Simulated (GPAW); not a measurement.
Consider CsI (Fm-3m).

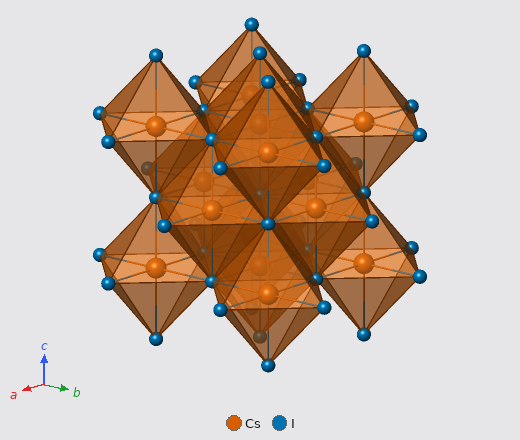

The structure (caesium orange, iodine blue). Some periodic images of atoms are drawn too.

```xyz
2
Lattice="0.0000 3.9051 3.9051 3.9051 0.0000 3.9051 3.9051 3.9051 0.0000" Properties=species:S:1:pos:R:3 pbc="T T T"
Cs    0.0000    0.0000    0.0000
I     3.9051    3.9051    3.9051
```

Absorber: atom 2, with 6 Cs at 3.91 Å (octahedral, site symmetry m-3m). Method: GPAW, LDA, full core hole (charged cell), 2-atom cell with 5.5 Å between holes, 4×4×4 k points, dipole transitions, Gaussian full width 10.6 eV.

Q: Predict the near-edge structure at the I K edge.

Main maxima up to 27 eV above the zero (height): 24.0 eV (1.21). A K edge sees empty p states on the absorber. 

The I K spectrum (energy from the lowest empty level; intensity scaled to a mean of 1 over the first 20 eV):

| E (eV) | intensity |
| --- | --- |
| -2.0 | 0.28 |
| -0.5 | 0.41 |
| 1.0 | 0.56 |
| 2.5 | 0.71 |
| 4.0 | 0.85 |
| 5.5 | 0.95 |
| 7.0 | 1.02 |
| 8.5 | 1.06 |
| 10.0 | 1.09 |
| 11.5 | 1.10 |
| 13.0 | 1.11 |
| 14.5 | 1.12 |
| 16.0 | 1.14 |
| 17.5 | 1.15 |
| 19.0 | 1.17 |
| 20.5 | 1.18 |
| 22.0 | 1.20 |
| 23.5 | 1.21 |
| 25.0 | 1.20 |
| 26.5 | 1.19 |
| 28.0 | 1.17 |
| 29.5 | 1.15 |
| 31.0 | 1.13 |

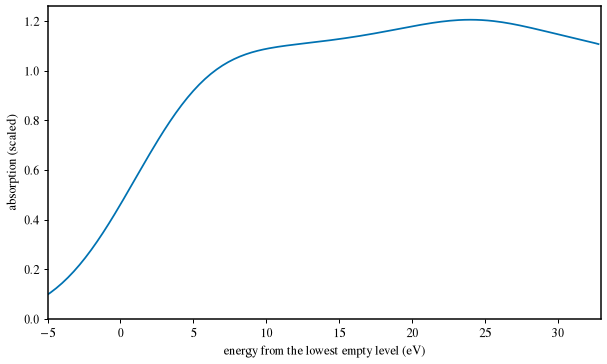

The I K edge.

The script folds with a Gaussian, whereas the core hole's own line is a Lorentzian, so the onset is too steep and the first peak too high. The holes are only 5.5 Å apart, so the shape is probably not converged with cell size; no larger cell was run here. Lifetime broadening is put in by hand, and intensities beyond about 20 eV depend on it and on the partial waves. The structure is a computed Materials Project entry and may be a hypothetical form.

Wall times of the underlying runs (GPAW, LDA, CsI, 2 atoms, cutoff 430 eV), all on 2 MPI ranks of Arm Neoverse V2, shared host:

| run | k-mesh | spectrum's k-mesh | empty bands | core hole | wall time |
| --- | --- | --- | --- | --- | --- |
| SCF | 6×6×6 | – | – | – | 7.1 s |
| core-level spectrum | 4×4×4 | 4×4×4 | 74 | FCH | 18 s |

[Banner, clock and machine lines of the logs are left out without a mark of their own.]

[Logs are printed without paths, hosts, clocks, repeated set-up lines and the standing remarks that a program may print on its own settings, such as how far it seeks lower states.]

[Hosts, paths, dates, database ids (printed as entryN), source tags and the programs' standing remarks are cut or masked in the printed files.]

[Lists of maxima count a maximum above −3 eV only where it reaches 4 % of the highest in the window and stands out from its surroundings by 2 % of it (1.5 % where it reaches 55 %); shoulders and weaker maxima are passed over, and of the rest the first, up to two pre-edge ones and the few strongest are named.]
